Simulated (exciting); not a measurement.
Consider Cu2O (Cuprite), space group Pn-3m.

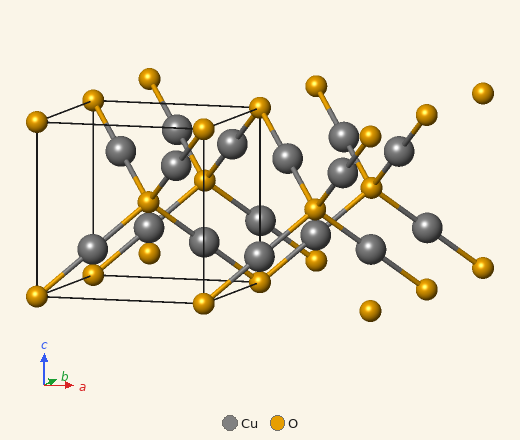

The structure (copper grey, oxygen orange). Bonds to atoms that aren't drawn are left out. 2×2×1 cells are drawn. Some periodic images of atoms are drawn too.

```xyz
6
Lattice="4.2600 0.0000 0.0000 0.0000 4.2600 0.0000 0.0000 0.0000 4.2600" Properties=species:S:1:pos:R:3 pbc="T T T"
Cu    3.1950    1.0650    3.1950
Cu    3.1950    3.1950    1.0650
Cu    1.0650    3.1950    3.1950
Cu    1.0650    1.0650    1.0650
O     2.1300    2.1300    2.1300
O     0.0000    0.0000    0.0000
```

Absorber: atom 5, with 4 Cu at 1.84 Å (tetrahedral, site symmetry -43m). Method: exciting, all-electron LAPW+lo, LDA, exchange and screened direct term (singlet BSE), 4×4×4 shifted k points, 28 conduction bands, |G+q| up to 3 bohr⁻¹, full RPA screening with nempty = 54, Lorentzian half width 0.45 eV.

The database entry behind the starting cell differs from later determinations by our own check (0.1 to 0.3 % short, probably kX units), so it need not match the best structure at ambient conditions.

Predict the O K near-edge structure at this level.

Bound core exciton? Undecided on this mesh: the first bright state (over 5 % of the brightest) lies at -0.04 eV from the Kohn–Sham onset and at -0.22 eV from the lowest bare transition of its own mesh; weaker or dark states reach down to -0.18 eV. Maxima (height): 0.8 eV (1.00), 6.7 eV (0.23) and 11.3 eV (0.38).

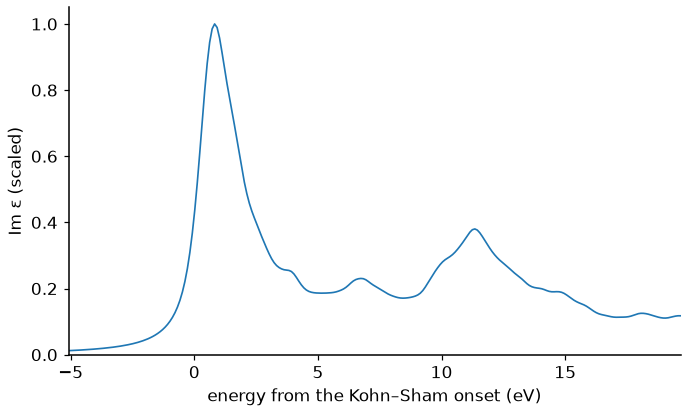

Energy from the Kohn–Sham onset, core level to the lowest empty state found on the meshes used; Im ε in relative units.

A mesh of 64 points doesn't converge binding energies, and fine structure above the first lines is partly noise of the mesh. Exchange and the short-range direct term aren't converged in the kernel cutoff. The zero comes from the unshifted 4×4×4 ground-state mesh; it is exact only where the band minimum lies on that mesh. The Kohn–Sham onset, 504 eV, is no photon energy: the scale needs a rigid shift. Bands and screening come from semilocal DFT, whose small gap overscreens. Vibrations and energy-dependent lifetimes are left out. The structure is a published determination, not relaxed.

Wall times in the study that this comes from, which may hold more runs than are used here (exciting, LDA, LAPW, Cu2O, 6 atoms, k-mesh 4×4×4), all on 4 MPI ranks of Arm Neoverse V1, shared host:

| run | empty bands | runs | wall time |
| --- | --- | --- | --- |
| SCF | – | 2 | 1.9 to 2.1 min each |
| core-level BSE | 28 | 1 | 24 min |

Each time is that of one step. Some steps read the files of earlier runs, which need not all be listed here.

[Banner, clock and machine lines of the logs are left out without a mark of their own.]

[Logs are printed without paths, hosts, clocks, repeated set-up lines and the standing remarks that a program may print on its own settings, such as how far it seeks lower states.]

[Hosts, paths, dates, database ids (printed as entryN), source tags and the programs' standing remarks are cut or masked in the printed files.]
